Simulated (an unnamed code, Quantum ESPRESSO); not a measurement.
# MgS: heat capacity C_V against temperature, fitted and tested on a withheld row

System: MgS, 1 Mg and 1 S in the cell, space group F-43m. Cell as run: a = 3.954, b = 3.954, c = 3.954 Å, angles 60.0, 60.0, 60.0°, 2 atoms.

Method: DFT LDA, scalar-relativistic, plane waves, GBRV ultrasoft pseudopotentials (Quantum ESPRESSO 7.5). Settings shared by all rows: cutoff 45 Ry, 8×8×8 k-mesh, fixed occupations, 4×4×4 q-mesh, acoustic sum rule “simple”, DOS mesh 14×14×14. QE GBRV and the unnamed code, PAW differ by 0.6 cm⁻¹ in the root mean square and by 1.4 cm⁻¹ at most, 0.4 % of the highest mode compared (acoustic modes at Γ left out; ph.x's values are those before the sum rule); the two use different potentials, and the cell was not relaxed for the second set. These are harmonic frequencies at zero temperature: anharmonic shifts and linewidths and thermal expansion are left out. The structure comes from a database and need not be the phase that is stable at ambient conditions.

Harmonic thermodynamic functions per atom, summed over the density of states scaled to three modes an atom; melting is ignored.

Results; the value marked ? is withheld:

```
temperature (K)  heat capacity C_V (J/mol-atom/K)
              0                              0.00
             50                              4.29
            100                             10.57
            200                             18.69
            300                             21.76
            400                                 ?
            500                             23.71
            600                             24.07
            700                             24.30
            800                             24.45
            900                             24.55
           1000                             24.62
```

**Question.** What heat capacity C_V should the row at temperature = 400 K hold? Fit a suitable law to the other rows.

**Law.** At high temperature the harmonic heat capacity approaches 3R as C_V = 3R (1 − Θ²/20T² + b/T⁴), a parabola in 1/T², with Θ the second-moment Debye temperature. Only rows above 0.85 × 3R are used. In symbols, C_V = c0 + c1 w + c2 w², w = 10⁴/T², with heat capacity C_V in J/mol-atom/K.

**Fit.** Least squares on 7 rows gives c0 = 24.9392, c1 = -31.9856 and c2 = 30.3543.

```
temperature (K)         w  computed     fit  computed − fit
            300   0.11111     21.76  21.760           0.000
            500      0.04     23.71  23.708           0.002
            600  0.027778     24.07  24.074          -0.004
            700  0.020408     24.30  24.299           0.001
            800  0.015625     24.45  24.447           0.003
            900  0.012346     24.55  24.549           0.001
           1000      0.01     24.62  24.622          -0.002
```

The intercept, 24.94, stands against 3R = 24.94 J/(mol K). From the linear term, Θ = √(−20 × 10⁴ c1 / c0) = 506 K.

**Prediction.** At temperature = 400 K, w = 0.0625, so the law predicts 23.059 J/mol-atom/K. The computed value is 23.06 J/mol-atom/K, within one unit of its last digit of the prediction. The row lies between fitted rows, so this is an interpolation. The miss is of the size of the rounding of the printed values.

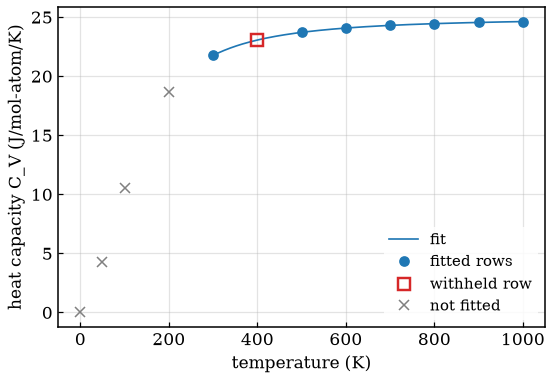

The rows, the fitted law and the withheld row.

Measured cost of this study's runs, whether or not they are used above (LDA, MgS, 2 atoms, k-mesh 8×8×8, cutoff 45 Ry), on shared hosts:

| program | run | q-mesh | hardware | wall time |
| --- | --- | --- | --- | --- |
| Quantum ESPRESSO's pw.x | SCF | – | 4 MPI ranks of Arm Neoverse V2 | 4 s |
| Quantum ESPRESSO's ph.x | phonons by linear response | 4×4×4 | 4 MPI ranks of Arm Neoverse V2 | 20 min |
| Quantum ESPRESSO's matdyn.x | phonon density of states | 4×4×4 | 1 thread of Arm Neoverse V2 | 2.8 s |

Each time is that of one step. Some steps read the files of earlier runs, which need not all be listed here.

[Host names and launcher messages were left out of these logs when they were recorded.]

[Logs are printed without paths, hosts, clocks, repeated set-up lines and the standing remarks that a program may print on its own settings, such as how far it seeks lower states.]

[Hosts, paths, dates, database ids (printed as entryN), source tags and the programs' standing remarks are cut or masked in the printed files.]
